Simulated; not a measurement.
# HfN3F: from a guess to a relaxed structure, part 2 of 2

Where does this trial cell of HfN3F go when cell and atoms are let free?

DFT PBE, scalar-relativistic, plane waves, PAW.

**4. Another rough relaxation**

The end of the coarse run is made exact in the group found at a tolerance of 0.06 Å and reduced to its primitive cell.

Input file input.yaml:

```yaml
crystal:
  lattice:
    - [3.6446520752, 0.0, 0.0]
    - [0.0, 3.6446520752, 0.0]
    - [0.0, 0.0, 3.6446520752]
  atoms:
    - { symbol: Hf, position: [0.5, 0.5, 0.5] }
    - { symbol: "N", position: [0.5, 0.0, 0.0] }
    - { symbol: "N", position: [0.0, 0.5, 0.0] }
    - { symbol: "N", position: [0.0, 0.0, 0.5] }
    - { symbol: F, position: [0.0, 0.0, 0.0] }
basis:
  ecutwfc: 420
kpoints:
  mp_grid: { grid: [6, 6, 6] }
hamiltonian:
  xc: pbe
scf:
  occupations: { method: gaussian, width: 0.1 }
  lower_state_search: "off"
output:
  forces: true
  stress: true
  eigenvalues: true
relax:
  adjacent_minimum: "off"
  f_tol: 0.04
  max_steps: 70
  cell: { stress_tol: 0.4 }
```

Command:

```sh
$ dft run input.yaml --threads 1 --pin off --max-ram 2048MiB --backend cpu --events-out ev --progress --plain --runs-dir out
```

The program printed, cut to the lines that bear on the results:

```text
Warning: RAYON_NUM_THREADS=1 ignored (pool sized by the plan → 1); use --threads N
[...]
Pseudopotentials: kind: paw
Pseudopotential: Hf, paw, valence charge 26, recommended cutoff 420 eV (normal), Hf.paw
Pseudopotential: N, paw, valence charge 5, recommended cutoff 420 eV (normal), N.paw
Pseudopotential: F, paw, valence charge 7, recommended cutoff 420 eV (normal), F.paw
Functional definition: PBE
[...]
Crystal: 5 atoms, lattice volume = 48.414 Å³
Basis set: ecut = 420 eV, 949 PW (Γ), exchange–correlation on 50×50×50 points (8 copies of the dense FFT grid, shifted against one another)
Bands: 29, of which v1, the nominal top of the filled ones, is band 24 counted from 1 (23 counted from 0)
Symmetry: 48 space group operations
Space group: Pm-3m (ITA 221), of the structure as read, at distance tolerance 3.6e-5 Å
k-points: 20 of 216
[...]
       -0.027584      -0.000000       0.000000
       -0.000000      -0.027584       0.000000
        0.000000       0.000000      -0.027584
  P = ⅓ Tr σ = -0.0276 GPa (-0.276 kbar)
--- Band table (eV; the first three rows and the last of 20) ---
[...]
--- Relaxed structure (2 steps of the walk, 2 accepted, 1 SCFs on fresh bases) ---
  F+E_penalty+E_count = -17672.09552783 eV   max|allowed force component| = 1.823e-29 eV/Å   (the final SCF, on the basis selected at the relaxed cell)
  cell:  # Å, volume = 48.0220 Å³
    - [3.634795897126363, 6.407227874882014e-35, -6.419766481290786e-35]
    - [6.407227874882014e-35, 3.634795897126363, 0.0]
    - [-6.419766481290786e-35, 0.0, 3.634795897126363]
  atoms:
    - { symbol: Hf, position: [0.5, 0.5, 0.5] }
    - { symbol: N, position: [0.5, 5.298023918633664e-37, -3.784302799023998e-38] }
    - { symbol: N, position: [-5.642051445817685e-37, 0.5, 9.976798288336132e-38] }
    - { symbol: N, position: [-2.8898312283456545e-37, -1.582526625046421e-37, 0.5] }
    - { symbol: F, position: [2.614609206598435e-37, -5.504440434944073e-38, -3.784302799024051e-38] }
```

Run time: 5.2 s. Hardware: 1 thread of Arm Neoverse V2, shared host; peak memory 0.33 GiB.

The steps of the relaxation:

| step | energy from step 1 (eV/cell) | largest force component (eV/Å) | pressure (GPa) | volume (Å³) |
| --- | --- | --- | --- | --- |
| 1 | 0.0000 | 0.0000 | -1.55 | 48.41 |
| 2 | -0.0038 | 0.0000 | 0.04 | 48.02 |
| 3 | -0.0019 | 0.0000 | -0.03 | 48.02 |

Step 1 is the start. Step 3 repeats the geometry before it on a plane-wave basis chosen anew for that cell, so its energy need not be comparable with the rows above.

|  | before | after | change |
| --- | --- | --- | --- |
| a (Å) | 3.645 | 3.635 | -0.3 % |
| b (Å) | 3.645 | 3.635 | -0.3 % |
| c (Å) | 3.645 | 3.635 | -0.3 % |
| volume (Å³/atom) | 9.68 | 9.60 | -0.8 % |
| shortest distance (Å) | 1.822 | 1.817 | -0.3 % |
| space group (0.01 Å) | Pm-3m | Pm-3m | same |

The run keeps the 48 symmetry operations of the start, so it could not have lowered the symmetry.

**5. Full relaxation**

The end of the coarse run is made exact in the group found at a tolerance of 0.06 Å and reduced to its primitive cell.

Input file input.yaml:

```yaml
crystal:
  lattice:
    - [3.6347958971, 0.0, 0.0]
    - [0.0, 3.6347958971, 0.0]
    - [0.0, 0.0, 3.6347958971]
  atoms:
    - { symbol: Hf, position: [0.5, 0.5, 0.5] }
    - { symbol: "N", position: [0.5, 0.0, 0.0] }
    - { symbol: "N", position: [0.0, 0.5, 0.0] }
    - { symbol: "N", position: [0.0, 0.0, 0.5] }
    - { symbol: F, position: [0.0, 0.0, 0.0] }
basis:
  ecutwfc: 420
kpoints:
  mp_grid: { grid: [10, 10, 10] }
hamiltonian:
  xc: pbe
scf:
  occupations: { method: gaussian, width: 0.1 }
output:
  forces: true
  stress: true
  eigenvalues: true
  write_density: true
  write_potential: true
  elf: true
  volumetric_format: npy
relax:
  adjacent_minimum: "off"
  f_tol: 0.01
  max_steps: 80
  cell: { stress_tol: 0.05 }
```

Command:

```sh
$ dft run input.yaml --threads 1 --pin off --max-ram 2048MiB --backend cpu --events-out ev --progress --plain --runs-dir out
```

The program printed, cut to the lines that bear on the results:

```text
Warning: RAYON_NUM_THREADS=1 ignored (pool sized by the plan → 1); use --threads N
[...]
[... 5 set-up lines as earlier in the session ...]
[...]
Crystal: 5 atoms, lattice volume = 48.022 Å³
Basis set: ecut = 420 eV, 925 PW (Γ), exchange–correlation on 50×50×50 points (8 copies of the dense FFT grid, shifted against one another)
Bands: 29, of which v1, the nominal top of the filled ones, is band 24 counted from 1 (23 counted from 0)
[... 2 set-up lines as earlier in the session ...]
k-points: 56 of 1000
[...]
       -0.000000       0.030959       0.000000
       -0.000000       0.000000       0.030959
  P = ⅓ Tr σ = 0.0310 GPa (0.310 kbar)
--- Band table (eV; the first three rows and the last of 56) ---
[...]
--- Relaxed structure (2 steps of the walk, 2 accepted, 1 SCFs on fresh bases) ---
  F+E_penalty+E_count = -17672.02052319 eV   max|allowed force component| = 5.088e-30 eV/Å   (the final SCF, on the basis selected at the relaxed cell)
  cell:  # Å, volume = 48.2231 Å³
    - [3.639864104375014, -4.012354050806741e-35, 4.81482486096809e-35]
    - [-1.0432120532097527e-34, 3.639864104375014, 8.024708101613482e-36]
    - [1.6049416203226965e-35, 8.024708101613482e-36, 3.639864104375014]
  atoms:
    - { symbol: Hf, position: [0.5, 0.5, 0.5] }
    - { symbol: N, position: [0.5, -1.0693772351345007e-37, -1.121121294899117e-38] }
    - { symbol: N, position: [8.968970359192401e-38, 0.5, -2.5872029882284746e-39] }
    - { symbol: N, position: [2.06976239058298e-38, 4.829445578026809e-38, 0.5] }
    - { symbol: F, position: [-1.3453455538788897e-37, 5.260646076064889e-38, 6.03680697253348e-39] }
```

It took 13 s on 1 thread of Arm Neoverse V2, shared host; peak memory 0.37 GiB.

Relaxation path:

| step | energy from step 1 (eV/cell) | largest force component (eV/Å) | pressure (GPa) | volume (Å³) |
| --- | --- | --- | --- | --- |
| 1 | 0.0000 | 0.0000 | 0.82 | 48.02 |
| 2 | 0.0005 | 0.0000 | 0.00 | 48.22 |
| 3 | -0.0003 | 0.0000 | 0.03 | 48.22 |

Step 1 is the start. Step 3 repeats the geometry before it on a plane-wave basis chosen anew for that cell, so its energy need not be comparable with the rows above.

|  | before | after | change |
| --- | --- | --- | --- |
| a (Å) | 3.635 | 3.640 | +0.1 % |
| b (Å) | 3.635 | 3.640 | +0.1 % |
| c (Å) | 3.635 | 3.640 | +0.1 % |
| volume (Å³/atom) | 9.60 | 9.64 | +0.4 % |
| shortest distance (Å) | 1.817 | 1.820 | +0.1 % |
| space group (0.01 Å) | Pm-3m | Pm-3m | same |

The run keeps the 48 symmetry operations of the start, so it could not have lowered the symmetry.

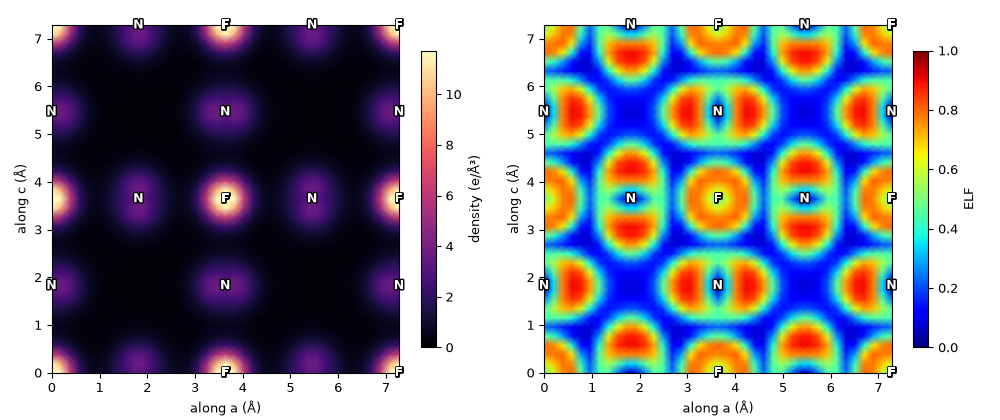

Density (left) and ELF (right) in a lattice plane of the grid's cell (edges 3.64 and 3.64 Å, at 0.000 of the third edge), which holds N and F. Only atoms in the plane are labelled; the density scale stops at 11.73 e/Å³. Both are smooth fields of the valence electrons: close to the nuclei they are not physical.

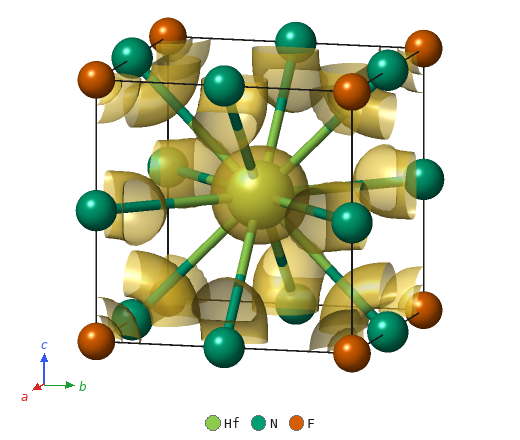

Surface of ELF = 0.75, drawn in one cell.

The highest ELF values outside the cores: 0.91 beside N, off the lines to its neighbours, 0.7 Å from N; 0.81 in the shell around F, 0.5 Å from F.

**6. Summary of results**

The summary covers parts 1 to 2. Changes of volume or cell count from the first structure of part 1.

| quantity | value |
| --- | --- |
| symmetry at the end (tolerance 0.05 Å) | space group Pm-3m (No. 221) |
| conventional cell | a = 3.640 Å, b = 3.640 Å, c = 3.640 Å, α = 90.00°, β = 90.00°, γ = 90.00° |
| volume | 9.64 Å³/atom |
| energy over the elements (uncorrected; H, N, O, F and Cl as molecules) | +1.40 eV/atom |
| gap on the mesh | none (metal) |

The space group Pm-3m (No. 221) is kept, and the volume per atom shrinks by 25.1 % from the first guess. The formation energy is positive, so the separate elements lie lower. No finished test with a distortion of lower symmetry is shown, so the end may be a saddle point. The runs treat Hf without spin-orbit coupling.
